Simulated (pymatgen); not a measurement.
# Replacing Cr by Fe in TaCr₂: what the powder lines tell

TaCr₂ (space group Fd3̄m, No. 227), a = 6.898 Å (computed by DFT). Kinematic patterns for neutrons of 2.41 Å, with 50 % of the Cr atoms replaced at random by Fe. Each pattern is scaled to its strongest line.

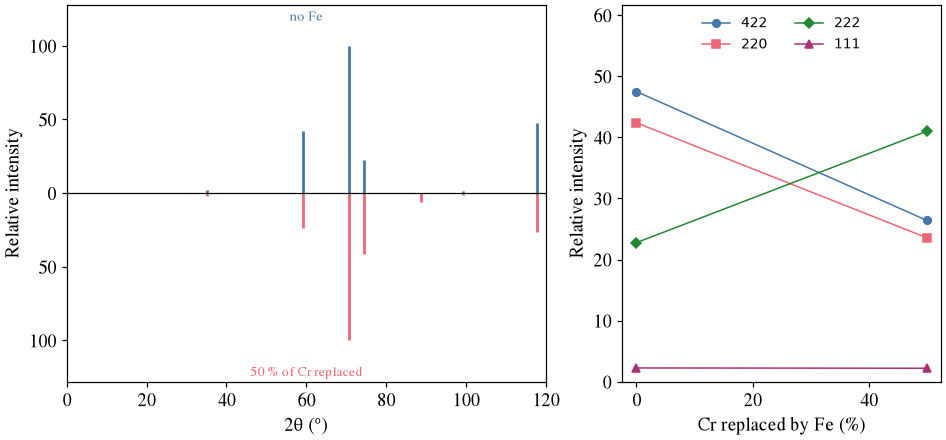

(422) at 117.70° changes most, from 47 % of the strongest line to 26 %. For neutrons Cr has a scattering length of 3.6 fm and Fe one of 9.4 fm, so the site's average goes to 6.5 fm. The cell was kept fixed, so the lines stay where they are; in a real solid solution the lattice constants would change too and shift them. The run says nothing on whether this crystal structure is the stable one.

Run time: 1.3 s on 1 thread of Arm Neoverse V2, shared host (pymatgen, neutron powder pattern, TaCr2).
